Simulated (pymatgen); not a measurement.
# Powder pattern of SrWO₄

SrWO₄ is tetragonal, space group I4₁/a (No. 88). What is shown is a simulation from the crystal structure: neutrons of 1.1545 Å, from 0° to 45°, kinematic theory, B factors of 0.6 to 1.1 Å². Lines under 2 % of the strongest are left out.

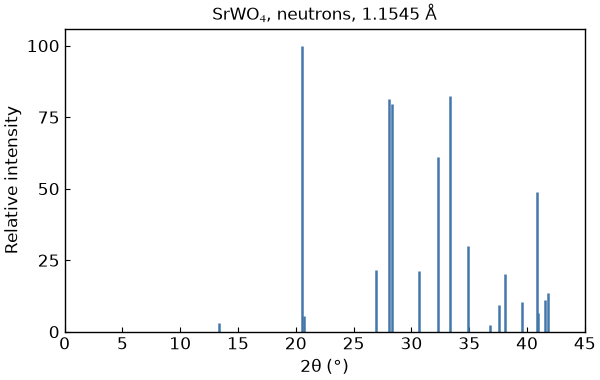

## Questions

1. Where would the line at 34.93° stand with neutrons of 1.8 Å?
2. (220) stands at 34.93° and (112) at 20.57°. What are a and c of this tetragonal cell?
3. Which spacing of lattice planes gives the strongest line?

## Answers

1. The spacing stays at 1.923 Å, so sin θ = 1.8 / (2 × 1.923) = 0.4680 and 2θ = 55.8°.
2. (220) gives a = d√(h² + k²) = 1.923 × 2.828 = 5.44 Å. With it (112), at d = 3.234 Å, leaves l²/c² = 1/d² − (h² + k²)/a² = 0.0281 Å⁻², so c = 11.94 Å.
3. d = λ / (2 sin θ) = 1.1545 / (2 × sin 10.285°) = 3.233 Å; the planes are (112).

Cost of the run (pymatgen, neutron powder pattern, SrWO4): 1.6 s of wall time on 1 thread of Arm Neoverse V1, shared host.
